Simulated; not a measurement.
# TiO: single-point calculation

The run: single-point calculation of TiO (10 atoms in the cell). Method and program: DFT r2SCAN, scalar-relativistic, plane waves, PAW, no spin polarisation.

The structure derives from an entry of the Crystallography Open Database. It belongs to a series of runs on one base structure; here: the database's cell and atoms. Figures and captions count atoms from 1; the log counts them from 0 in places.

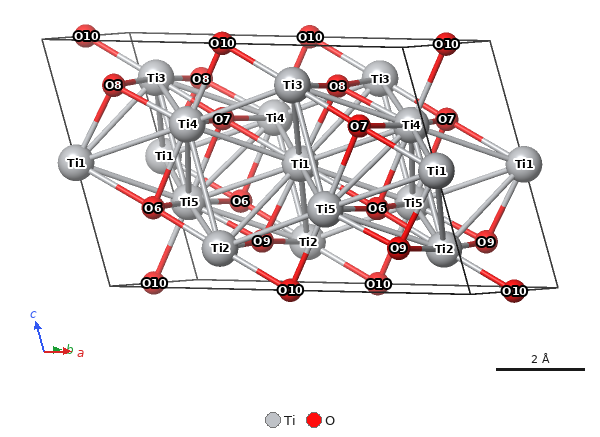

Figure 1. The structure (ball-and-stick view of the cell 2 times as large as that of the calculation, set on its symmetry axes, seen at an oblique angle; atoms are numbered from 1 in the order of the input). An atom can appear more than once, as a periodic image.

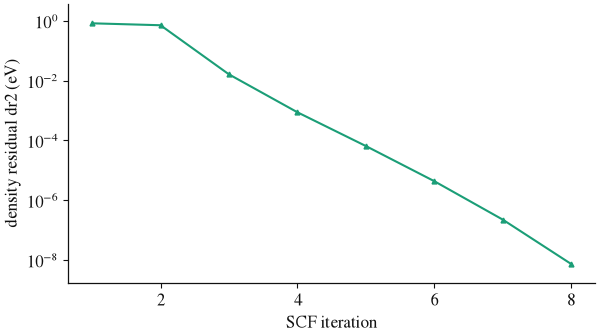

Figure 2. Convergence of the self-consistent field: density residual dr2 against the SCF iteration. The residual falls at every step.

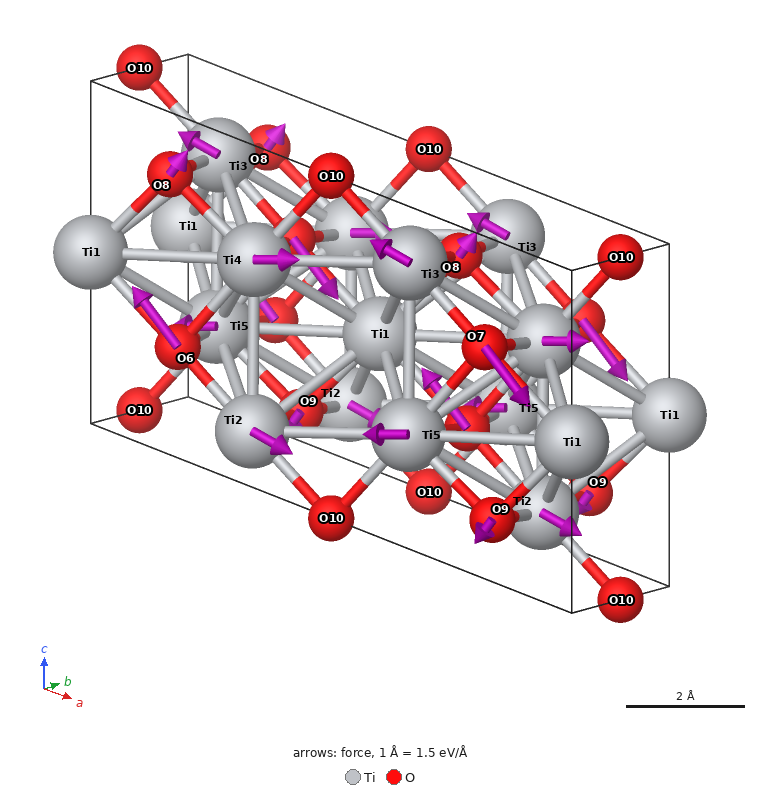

Figure 3. Forces on the atoms as pink arrows (ball-and-stick view of the cell 2 times as large as that of the calculation, set on its symmetry axes, seen slightly off an axis; atoms are numbered from 1 in the order of the input). The largest act on O6, O7 (1.97 eV/Å); Ti4, Ti5 (1.28 eV/Å); Ti2, Ti3 (1.26 eV/Å); O8, O9 (0.82 eV/Å). The geometry is not a stationary point of this energy.

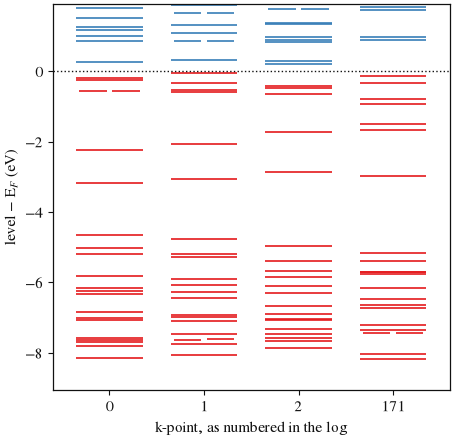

Figure 4. Kohn–Sham levels near the Fermi level (dotted) at the few k-points that the log prints; levels within 0.02 eV of each other stand side by side. The system is metallic on the full mesh.

The input and output of the run follow.

## Input file
```yaml
crystal:
  lattice:
    - [4.67, -2.071, 0.0]
    - [4.67, 2.071, 0.0]
    - [-1.7635559969, 0.0, 5.5830901162]
  atoms:
    - { symbol: Ti, position: [0.0, 0.0, 0.5] }
    - { symbol: Ti, position: [0.336, 0.336, 0.164] }
    - { symbol: Ti, position: [0.664, 0.664, 0.836] }
    - { symbol: Ti, position: [0.34, 0.34, 0.6666] }
    - { symbol: Ti, position: [0.66, 0.66, 0.3334] }
    - { symbol: O, position: [0.181, 0.181, 0.324] }
    - { symbol: O, position: [0.819, 0.819, 0.676] }
    - { symbol: O, position: [0.165, 0.165, 0.819] }
    - { symbol: O, position: [0.835, 0.835, 0.181] }
    - { symbol: O, position: [0.5, 0.5, 0.0] }
basis:
  ecutwfc: 500
kpoints:
  mp_grid: { grid: [10, 10, 6] }
hamiltonian:
  xc: r2scan
scf:
  occupations: { method: gaussian, width: 0.1 }
output:
  forces: true
  stress: true
  eigenvalues: true
  populations: true
```

Run as:
```bash
dft run input.yaml --threads 2 --pin off --max-ram 5120MiB --backend cpu --events-out ev --progress --plain --runs-dir out
```

## Output
```
Engine: dft, x86_64-unknown-linux-gnu
Pseudopotentials: kind: paw
Pseudopotential: Ti, paw, valence charge 12, recommended cutoff 500 eV (meta_gga), Ti.paw
Pseudopotential: O, paw, valence charge 6, recommended cutoff 500 eV (meta_gga), O.paw
Functional definition: r2SCAN
  parameter k0 = 0.174
  parameter k1 = 0.065
  parameter a1 = 4.9479
  exchange = r2scan_x(k0 = k0, k1 = k1, a1 = a1)
  correlation = r2scan_c
Crystal: 10 atoms, lattice volume = 107.994 Å³
Basis set: ecut = 500 eV, 2729 PW (Γ), exchange–correlation on 160×160×180 points (64 copies of the dense FFT grid, shifted against one another)
Bands: 55, of which v1, the nominal top of the filled ones, is band 45 counted from 1 (44 counted from 0)
Symmetry: 4 space group operations
Space group: C2/m (ITA 12), of the structure as read, at distance tolerance 4.8e-5 Å
k-points: 172 of 600
Non-local potential: Ti, projectors of the file, l = 0: 3, l = 1: 2, l = 2: 3, l = 3: 1
Non-local potential: O, projectors of the file, l = 0: 2, l = 1: 2, l = 2: 1
PAW form: soft (Blöchl's): semilocal exchange-correlation on the pseudo side does not see the compensation charge
PAW frozen core: Ti, regenerated for the run's functional (the file was generated under x = pbe(κ = 0.804, μ = 0.2195149727645171), c = pbe(β = 0.06672455060314922))
PAW frozen core: O, regenerated for the run's functional (the file was generated under x = pbe(κ = 0.804, μ = 0.2195149727645171), c = pbe(β = 0.06672455060314922))
PAW one-centre angular grid: Ti, 590 points (default); XC on 160 Gauss nodes
PAW one-centre angular grid: O, 302 points (default); XC on 160 Gauss nodes
Initial density: superposition of atomic densities (neutral atoms: chi_scale 0, normalization atom), corrected by the library's trained network
Initial wavefunctions: pseudopotential atomic-orbital guess
Functional: x = r2scan, c = r2scan; τ floored in thin density (d = 2e-4 eV/Å³)
SCF iter   1: F=—  HF=-15378.430677 eV  |F-HF|=—  |Δ(HF+E_count)|=         —  Δρ=2.39e-2  dr2=8.32e-1  dr2_τ=4.83e-1  ethr=1.77e-3  ⟨swp⟩=5.0  Hψ=35885  notcnv=0
preconditioner: auto → LDOS  [metal: Δε(μ)=0.008 eV  Ē_g=10.378 eV  σ=0.100 eV  W_gap=0.04  n_scr=36 (ndim 8)  ℏωp=25.3 eV  f_vac=0.021  D(μ)=3.68/eV (n_scr^D=24)  β→1.0]
SCF iter   2: F=—  HF=-15378.818672 eV  |F-HF|=—  |Δ(HF+E_count)|=   3.88e-1  Δρ=2.15e-2  dr2=7.17e-1  dr2_τ=6.14e-2  ethr=9.25e-4  ⟨swp⟩=3.1  Hψ=20233  notcnv=0  defer=500
SCF iter   3: F=—  HF=-15378.731713 eV  |F-HF|=—  |Δ(HF+E_count)|=   8.70e-2  Δρ=3.37e-3  dr2=1.63e-2  dr2_τ=1.02e-3  ethr=7.97e-4  ⟨swp⟩=2.6  Hψ=13728  notcnv=0  defer=501
SCF iter   4: F=—  HF=-15378.730929 eV  |F-HF|=—  |Δ(HF+E_count)|=   7.85e-4  Δρ=9.63e-4  dr2=8.78e-4  dr2_τ=1.06e-4  ethr=1.81e-5  ⟨swp⟩=2.1  Hψ=13991  notcnv=0  defer=461
SCF iter   5: F=—  HF=-15378.730715 eV  |F-HF|=—  |Δ(HF+E_count)|=   2.14e-4  Δρ=2.22e-4  dr2=6.52e-5  dr2_τ=3.72e-6  ethr=9.76e-7  ⟨swp⟩=2.0  Hψ=15873  notcnv=0  defer=461
SCF iter   6: F=—  HF=-15378.730697 eV  |F-HF|=—  |Δ(HF+E_count)|=   1.76e-5  Δρ=5.81e-5  dr2=4.34e-6  dr2_τ=4.82e-7  ethr=7.25e-8  ⟨swp⟩=2.0  Hψ=12441  notcnv=0  defer=461
SCF iter   7: F=—  HF=-15378.730698 eV  |F-HF|=—  |Δ(HF+E_count)|=   3.68e-7  Δρ=1.47e-5  dr2=2.25e-7  dr2_τ=2.19e-8  ethr=4.82e-9  ⟨swp⟩=2.0  Hψ=13637  notcnv=0  defer=461
SCF iter   8: F=-15378.730698 eV  HF=-15378.730698 eV  |F-HF|=6.93e-10  |Δ(HF+E_count)|=   8.07e-8  Δρ=3.06e-6  dr2=7.36e-9  dr2_τ=7.77e-10  ethr=1.11e-10  ⟨swp⟩=12.7  Hψ=40646  notcnv=0
SCF 1 converged in 8 iterations: F = -15378.730698 eV  dr2 = 7.36e-9
  greatest PAW one-centre occupation: 1.003 electrons in one spin orbital (limit 2), on the Ti atom at site 0 (counted from 0), in its partial waves of l = 1
SCF converged after 8 iterations
Free energy (F): -15378.730698 eV
Harris-Foulkes:  -15378.730698 eV  (|F-HF|=6.93e-10)
Internal energy: -15378.709518 eV  (E = F + TS)
E sigma→0 (E₀):  -15378.720108 eV
Entropy (-TS):   -0.021180 eV (-2.118 meV/atom)
Fermi energy:    14.696762 eV
--- Per-component energies (eV) ---
  E_band       = -772.281175
  E_kinetic    = 2260.394741
  E_local      = -5447.339354  (includes V_loc(G=0)·N_el)
  E_nonlocal   = 272.492395
  E_hartree    = 2175.221958
  E_xc         = -838.668830
  E_vxc        = -1201.767701  (∫ρ·V_xc dr)
  E_paw        = -6084.537807  (= ΣΔE_a)
  E_vpaw       = -1085.923674  (= ΣTr[D̂ρ^β])
  E_aug_tail   = 0.005466  (compensation charges beyond the density's cutoff)
  E_vtau       = 79.414023  (kinetic-family band-sum trace: ∫τ·v_τ [+ j·A + Jᵃ·Aᵃ] dr)
  E_ewald      = -7714.851097
  E_core_change = -1.426990  (= ΣΔE_core)
  E_smearing   = -0.021180  (= −TS)
  E_closure    = -0.000000  (closes the sum)
  Σ components = -15378.730698   (vs F -15378.730698, Δ=0.00e0)
--- Forces (eV/Å), atoms counted from 1 ---
  atom   1  Ti     0.00000000     0.00000000     0.00000000
  atom   2  Ti     1.24284002    -0.00000000    -0.17433481
  atom   3  Ti    -1.24284002     0.00000000     0.17433481
  atom   4  Ti     1.20136727     0.00000000     0.43837087
  atom   5  Ti    -1.20136727    -0.00000000    -0.43837087
  atom   6  O     -1.66786850     0.00000000     1.05095031
  atom   7  O      1.66786850    -0.00000000    -1.05095031
  atom   8  O      0.28060760     0.00000000     0.76879981
  atom   9  O     -0.28060760    -0.00000000    -0.76879981
  atom  10  O      0.00000000     0.00000000     0.00000000
  max |Σ_I F_I| component: 2.22e-16 eV/Å
--- Stress (GPa, compression-positive) ---
       -1.655350      -0.000000      -1.395380
       -0.000000       0.837825      -0.000000
       -1.395380      -0.000000      -3.377631
  P = ⅓ Tr σ = -1.3984 GPa (-13.984 kbar)
--- Band table (eV; the first three rows and the last of 172) ---
  k-point 0: bands = ["-45.5608", "-45.5071", "-45.3485", "-45.3230", "-44.8607", "-21.1479", "-21.0838", "-20.9957", "-20.8305", "-20.7752", "-20.7421", "-20.6994", "-20.6836", "-20.6479", "-20.6101", "-20.4054", "-20.3180", "-20.2812", "-20.1689", "-19.7214", "-7.9594", "-7.2927", "-7.2616", "-7.1125", "-6.1040", "6.5392", "6.8827", "7.0057", "7.0562", "7.1291", "7.6361", "7.6836", "7.8478", "8.3719", "8.4592", "8.5230", "8.8799", "9.5141", "9.6792", "10.0341", "11.5068", "12.4563", "14.1366", "14.1419", "14.4384", "14.5105", "14.9471", "15.5530", "15.6924", "15.8768", "15.9584", "16.1941", "16.4788", "16.6051", "16.7916"]
  k-point 1: bands = ["-45.5584", "-45.5085", "-45.3506", "-45.3219", "-44.8607", "-21.1279", "-21.0692", "-20.9922", "-20.8423", "-20.7675", "-20.7433", "-20.6963", "-20.6828", "-20.6575", "-20.6031", "-20.4203", "-20.3323", "-20.2907", "-20.1689", "-19.7216", "-7.9070", "-7.3158", "-7.2661", "-7.1127", "-6.1316", "6.6214", "6.9395", "7.0575", "7.0767", "7.2383", "7.6079", "7.7208", "7.7807", "8.2586", "8.4345", "8.6306", "8.8000", "9.4124", "9.4997", "9.9401", "11.6358", "12.6166", "14.1169", "14.1695", "14.3645", "14.6402", "15.0002", "15.5514", "15.5537", "15.7829", "16.0185", "16.3508", "16.3532", "16.5772", "16.6955"]
  k-point 2: bands = ["-45.5530", "-45.5120", "-45.3543", "-45.3203", "-44.8606", "-21.0810", "-21.0392", "-20.9843", "-20.8623", "-20.7566", "-20.7559", "-20.7001", "-20.6813", "-20.6579", "-20.5830", "-20.4655", "-20.3588", "-20.3097", "-20.1681", "-19.7220", "-7.7703", "-7.4001", "-7.2784", "-7.1024", "-6.1880", "6.8288", "7.0451", "7.1256", "7.2324", "7.3758", "7.6383", "7.6619", "7.7964", "8.0326", "8.3986", "8.6068", "8.8381", "9.0246", "9.2985", "9.7358", "11.8270", "12.9748", "14.0334", "14.2307", "14.2758", "14.9128", "14.9954", "15.5286", "15.5700", "15.6667", "16.0352", "16.0760", "16.4668", "16.4691", "16.6529"]
  k-point 171: bands = ["-45.5467", "-45.5074", "-45.3588", "-45.3246", "-44.8633", "-21.0417", "-20.9842", "-20.9755", "-20.9163", "-20.8691", "-20.7307", "-20.7112", "-20.6532", "-20.5892", "-20.5671", "-20.4435", "-20.3926", "-20.3143", "-20.2241", "-19.7208", "-7.5703", "-7.4465", "-7.2915", "-7.1343", "-6.2698", "6.5131", "6.6586", "7.2617", "7.2676", "7.3403", "7.4872", "7.9609", "8.0623", "8.2366", "8.5478", "8.9382", "8.9833", "9.0047", "9.3150", "9.5418", "11.7291", "13.0359", "13.1883", "13.7543", "13.9154", "14.3456", "14.5626", "15.5785", "15.6589", "16.4371", "16.5063", "16.5998", "16.6517", "16.7454", "16.7806"]
--- Löwdin populations: 10 sites ---
  site symbol       q [e]
     0     Ti     11.3491
     1     Ti     11.1236
     2     Ti     11.1236
     3     Ti     11.1721
     4     Ti     11.1721
     5      O      6.7130
     6      O      6.7130
     7      O      6.7210
     8      O      6.7210
     9      O      6.7331
  spilling = 0.005091 (of n_electrons = 90.000000)
```

## File populations.tsv
```
# site	symbol	l	j	q
# orbitals = lowdin
# n_electrons = 90.000000
# spilling = 0.005091
0	Ti	0_3S	-	1.919228
0	Ti	0_4S	-	0.583852
0	Ti	1_3P	-	5.987955
0	Ti	2_3D	-	2.858022
1	Ti	0_3S	-	1.916851
1	Ti	0_4S	-	0.497809
1	Ti	1_3P	-	5.988639
1	Ti	2_3D	-	2.720347
2	Ti	0_3S	-	1.916851
2	Ti	0_4S	-	0.497809
2	Ti	1_3P	-	5.988639
2	Ti	2_3D	-	2.720347
3	Ti	0_3S	-	1.915910
3	Ti	0_4S	-	0.509811
3	Ti	1_3P	-	5.989165
3	Ti	2_3D	-	2.757210
4	Ti	0_3S	-	1.915910
4	Ti	0_4S	-	0.509811
4	Ti	1_3P	-	5.989165
4	Ti	2_3D	-	2.757210
5	O	0_2S	-	1.731128
5	O	1_2P	-	4.981917
6	O	0_2S	-	1.731128
6	O	1_2P	-	4.981917
7	O	0_2S	-	1.737958
7	O	1_2P	-	4.983086
8	O	0_2S	-	1.737958
8	O	1_2P	-	4.983086
9	O	0_2S	-	1.745790
9	O	1_2P	-	4.987315
```

## Key numbers

- outcome: converged
- space group (tolerance 0.01 Å): C2/m (12)
- electrons treated: 90
- free energy: −15378.7307 eV
- Fermi energy: 14.697 eV
- gap on the k-point mesh: none (metallic)
- pressure: −1.40 GPa
- largest force (length of the vector): 1.971 eV/Å
- hardware: 2 threads of Intel Xeon @ 2.50GHz (Skylake/Cascade Lake), 189 GiB of memory available, shared host
- wall time: 2.5 min (CPU time 4.9 min)
- peak memory: 1.3 GiB
